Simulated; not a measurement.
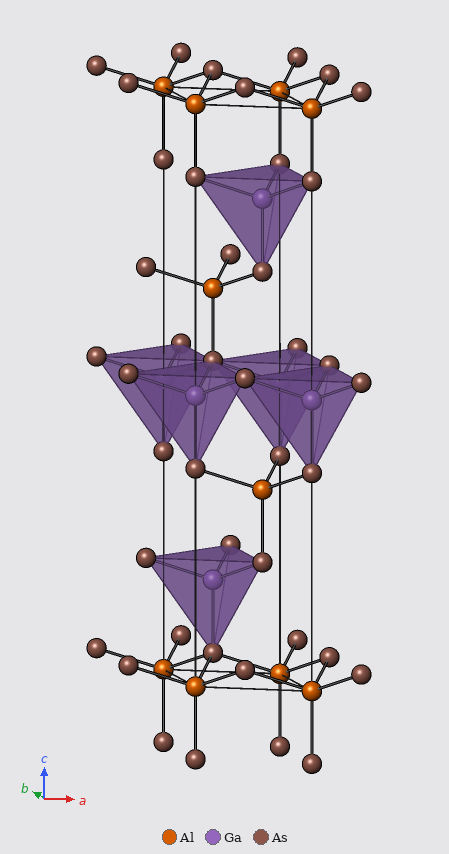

The crystal in a polyhedral representation, seen slightly off an axis. The lines enclose the conventional unit cell; boundary atoms appear with their images. Some neighbours outside the box are added.

AlGaAs2, space group R3m (No. 160), a = 4.06 Å, b = 4.06 Å, c = 19.87 Å, α = 90.00°, β = 90.00°, γ = 120.00°.

Computational set-up: unnamed code, DFT r2SCAN, scalar-relativistic, plane waves, PAW, 500 eV cutoff, k-points about 0.15 Å⁻¹ apart, Gaussian smearing of 0.02 eV, no spin polarisation.

### What is the electronic character?

A semiconductor at this level, with a gap of 1.13 eV, direct.

Source of the structure: a structure listed in the Materials Project. Earlier steps of the study may have refined or changed the cell and positions. The program was used for an electronic-structure calculation on it.

Cost: the run behind this (4 atoms in its input, 3 SCF iterations) took 42 s on one thread of AMD EPYC 9R45 (Zen 5), with a peak memory of 0.94 GiB. The host was shared, so the time is rough. The program was a development build.
